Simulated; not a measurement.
# Valence band of PbBi₂Te₂S₂ at several photon energies

PbBi₂Te₂S₂ in the trigonal space group R3̄m, with a = 4.270 Å and c = 40.413 Å. Calculated with the PBEsol functional and spin–orbit coupling (a plane-wave cutoff of 420 eV and 6 × 6 × 6 k-points); the density of states was taken on 12 × 12 × 12 k-points. Each shell's density of states is weighted with its atomic cross section and its angular factor (unpolarised light, analyser at 90°) and broadened (Gaussian of 0.6 eV, Lorentzian of 0.05 eV growing by 0.03 eV per eV of depth).

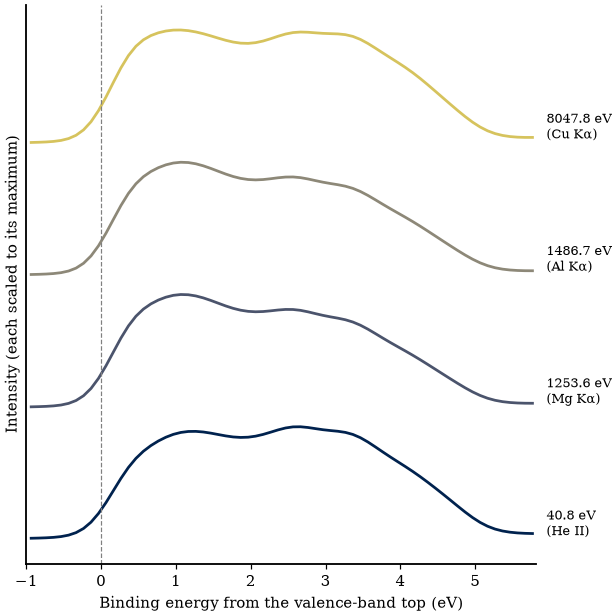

Shares of the plotted intensity:

| photon energy | Te 5p (%) | Bi 6p (%) | S 3p (%) | Pb 6p (%) |
| --- | --- | --- | --- | --- |
| 40.8 eV (He II) | 32 | 28 | 24 | 6 |
| 1253.6 eV (Mg Kα) | 47 | 14 | 23 | 3 |
| 1486.7 eV (Al Kα) | 49 | 15 | 19 | 3 |
| 8047.8 eV (Cu Kα) | 43 | 30 | 2 | 7 |

The strongest peak in the plot lies at 2.7 eV for 40.8 eV photons and at 1.1 eV for 1253.6 eV photons. Te 5p gives 32 % of the plotted intensity at 40.8 eV and 43 % at 8047.8 eV. Other strong lines lie outside the plot: Pb 6s at 7.6 eV (with 8047.8 eV photons), a mix of Te 5s and S 3s at 11.1 eV, Pb 5d at 15.2 eV, Bi 5d at 21.2 eV and Te 4d at 35.5 eV (with 1253.6, 1486.7 and 8047.8 eV photons). Measured levels of such inner shells lie deeper.

Kohn–Sham levels stand in for ionisation energies here, which is an approximation.

Cost of the run (SCF, bands and DOS, PBEsol, spin-orbit, Bi2Te2PbS2, 7 atoms, k-mesh 6×6×6, cutoff 420 eV, dense mesh 12×12×12): 8.6 min of wall time on 4 threads of Intel Xeon Platinum 8259CL at 2.50GHz (Skylake/Cascade Lake), shared host.
